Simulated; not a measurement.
**A series of single points on Ca₂AsI**

System: Ca₂AsI (R-3m, 4 atoms in the cell).
Method: DFT LDA, scalar-relativistic, plane waves, PAW, no spin polarisation.

The 5 runs differ only in the geometry, by a strain of the cell at fixed fractional positions. Against run 3, the strain is εzz = η. The structure derives from an entry of the Crystallography Open Database.

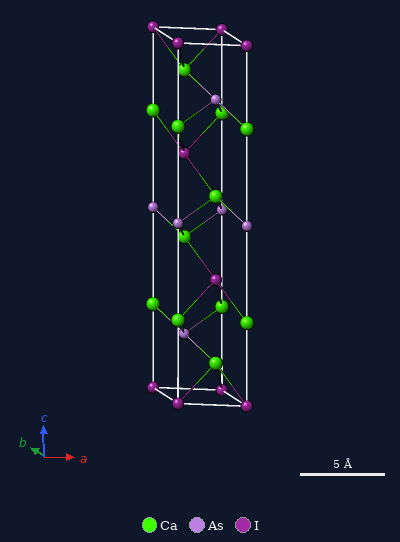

Figure 1. The structure of run 3 (ball-and-stick view of the cell 3 times as large as that of the calculation, set on its symmetry axes, seen slightly off an axis). An atom can appear more than once, as a periodic image.

**Input of run 3**
```yaml
crystal:
  lattice:
    - [2.0885742389, 1.2058388991, 7.43]
    - [-2.0885742389, 1.2058388991, 7.43]
    - [0.0, -2.4116777981, 7.43]
  atoms:
    - { symbol: Ca, position: [0.2313, 0.2313, 0.2313] }
    - { symbol: Ca, position: [0.7687, 0.7687, 0.7687] }
    - { symbol: As, position: [0.5, 0.5, 0.5] }
    - { symbol: I, position: [0.0, 0.0, 0.0] }
basis:
  ecutwfc: 420
kpoints:
  mp_grid: { grid: [6, 6, 6] }
hamiltonian:
  xc: lda
scf:
  occupations: { method: gaussian, width: 0.05 }
output:
  forces: true
  stress: true
  eigenvalues: true
```

Command:
```bash
dft run input.yaml --threads 1 --pin off --max-ram 2560MiB --backend cpu --events-out ev --progress --plain --runs-dir out
```

Lattice vectors (Å) and fractional positions of run 3:
```
   2.088574    1.205839    7.430000
  -2.088574    1.205839    7.430000
   0.000000   -2.411678    7.430000
Ca  0.231300  0.231300  0.231300
Ca  0.768700  0.768700  0.768700
As  0.500000  0.500000  0.500000
I   0.000000  0.000000  0.000000
```

Run 4 differs from it as follows:
```diff
-    - [2.0885742389, 1.2058388991, 7.43]
-    - [-2.0885742389, 1.2058388991, 7.43]
-    - [0.0, -2.4116777981, 7.43]
+    - [2.0885742389, 1.2058388991, 7.61575]
+    - [-2.0885742389, 1.2058388991, 7.61575]
+    - [0.0, -2.4116777981, 7.61575]
```

**Results, with one run withheld**

| run | strain parameter η (%) | free energy per atom, from the lowest run given (meV) | pressure (GPa) | gap on the mesh (eV) |
| --- | --- | --- | --- | --- |
| 1 | −5.0000 | 12.31 | 3.55 | 1.23 |
| 2 | −2.5000 | 1.98 | 2.22 | 1.22 |
| 3 | 0.0000 | 0.00 | 1.05 | 1.21 |
| 4 | 2.5000 | ? | ? | ? |
| 5 | 5.0000 | 18.87 | −0.92 | 1.15 |

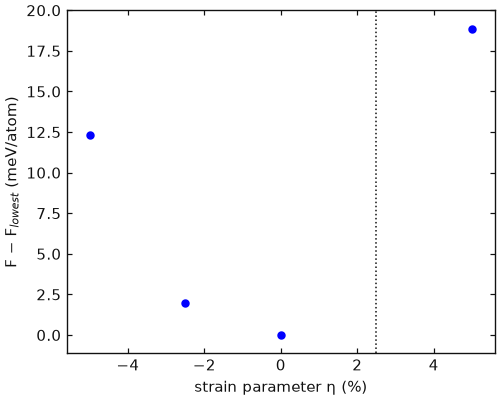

Figure 2. Free energy per atom of the runs given; the dotted line marks run 4.

What should run 4 give?

A quadratic polynomial in the coordinate, fitted to the 4 runs given, misses them by at most 0.16 meV per atom. With x = η + 0.6250, it reads F = −0.29097 − 0.12047 x + 0.62764 x² (meV per atom). At run 4 it gives 5.46 meV per atom, and the run itself gives 5.81. The fit has its minimum at η = −0.5290 %. The gap on the mesh goes, without turning, from 1.23 eV in run 1 to 1.15 eV in run 5; run 4 has 1.19 eV. These are gaps of this functional on this mesh, which can miss the band edges; they aren't the measured gap.

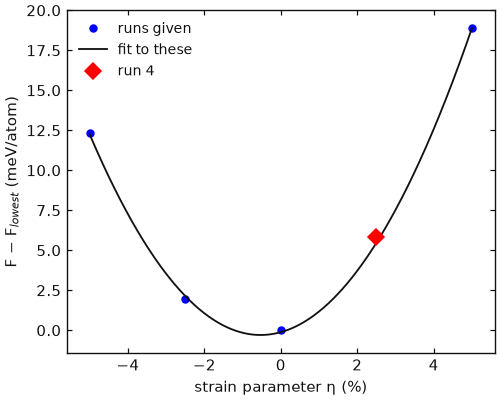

Figure 3. The fit and the withheld run.

**Output, shortened to warnings, some set-up lines, iterations and results (run 4)**
```
Basis set: ecut = 420 eV, 2227 PW (Γ), FFT grids on a1−a3, a2−a3, a3
Symmetry: 12 space group operations
k-points: 32 of 216
Initial density: superposition of atomic densities (neutral atoms: chi_scale 0, normalization atom), corrected by the library's trained network
[...]
SCF iter   1: F=—  HF=-15680.597807 eV  |F-HF|=—  |Δ(HF+E_count)|=         —  Δρ=4.55e-3  dr2=1.15e-2  ethr=1.77e-3  ⟨swp⟩=9.8  Hψ=5981  notcnv=0
SCF iter   2: F=—  HF=-15680.595724 eV  |F-HF|=—  |Δ(HF+E_count)|=   2.08e-3  Δρ=2.48e-3  dr2=3.73e-3  ethr=2.21e-5  ⟨swp⟩=2.5  Hψ=1745  notcnv=0  defer=50
SCF iter   3: F=—  HF=-15680.595365 eV  |F-HF|=—  |Δ(HF+E_count)|=   3.59e-4  Δρ=3.88e-4  dr2=1.31e-4  ethr=7.16e-6  ⟨swp⟩=2.5  Hψ=1497  notcnv=0  defer=19
SCF iter   4: F=—  HF=-15680.595344 eV  |F-HF|=—  |Δ(HF+E_count)|=   2.17e-5  Δρ=8.58e-5  dr2=8.28e-6  ethr=2.52e-7  ⟨swp⟩=2.0  Hψ=1738  notcnv=0  defer=19
SCF iter   5: F=—  HF=-15680.595348 eV  |F-HF|=—  |Δ(HF+E_count)|=   4.65e-6  Δρ=2.88e-5  dr2=9.71e-7  ethr=1.59e-8  ⟨swp⟩=2.0  Hψ=1581  notcnv=0  defer=19
SCF iter   6: F=—  HF=-15680.595348 eV  |F-HF|=—  |Δ(HF+E_count)|=   6.33e-8  Δρ=1.34e-5  dr2=1.26e-7  ethr=1.87e-9  ⟨swp⟩=2.3  Hψ=1609  notcnv=0  defer=19
SCF iter   7: F=-15680.595348 eV  HF=-15680.595348 eV  |F-HF|=5.67e-9  |Δ(HF+E_count)|=   4.21e-8  Δρ=3.56e-6  dr2=1.01e-8  ethr=1.92e-10  ⟨swp⟩=8.2  Hψ=4306  notcnv=0
SCF 1 converged in 7 iterations: F = -15680.595348 eV  dr2 = 1.01e-8
SCF converged after 7 iterations
Free energy (F): -15680.595348 eV
Harris-Foulkes:  -15680.595348 eV  (|F-HF|=5.67e-9)
Internal energy: -15680.595348 eV  (E = F + TS)
E sigma→0 (E₀):  -15680.595348 eV
Fermi energy:    8.202755 eV
--- Per-component energies (eV) ---
  E_band       = -882.805311
  E_kinetic    = 853.387123
  E_local      = -5329.056533  (includes V_loc(G=0)·N_el)
  E_nonlocal   = -616.422002
  E_hartree    = 2543.588926
  E_xc         = -479.487039
  E_vxc        = -551.925099  (∫ρ·V_xc dr)
  E_paw        = -8046.926468  (= ΣΔE_a)
  E_vpaw       = -325.965774  (= ΣTr[D̂ρ^β])
  E_aug_tail   = 0.000056  (compensation charges beyond the density's cutoff)
  E_ewald      = -4609.102187
  E_core_change = 3.422777  (= ΣΔE_core)
  E_smearing   = -0.000000  (= −TS)
  E_closure    = -0.000000  (closes the sum)
  Σ components = -15680.595348   (vs F -15680.595348, Δ=0.00e0)
--- Forces (eV/Å), atoms counted from 1 ---
  atom   1  Ca     0.00000000     0.00000000     0.09421220
  atom   2  Ca     0.00000000    -0.00000000    -0.09421220
  atom   3  As    -0.00000000     0.00000000    -0.00000000
  atom   4  I      0.00000000     0.00000000     0.00000000
  max |Σ_I F_I| component: 2.78e-17 eV/Å
--- Stress (GPa, compression-positive) ---
        1.095543       0.000000       0.000000
        0.000000       1.095543      -0.000000
        0.000000      -0.000000      -2.173780
  P = ⅓ Tr σ = 0.0058 GPa (0.058 kbar)
```

Timing: 5 timed runs behind this (LDA single point; inputs of 4 atoms) took 6.5 to 7.7 s of wall time each (median 7.5 s), on one thread of Arm Neoverse V1. The hosts were shared, so the times are rough. The program was a development build.
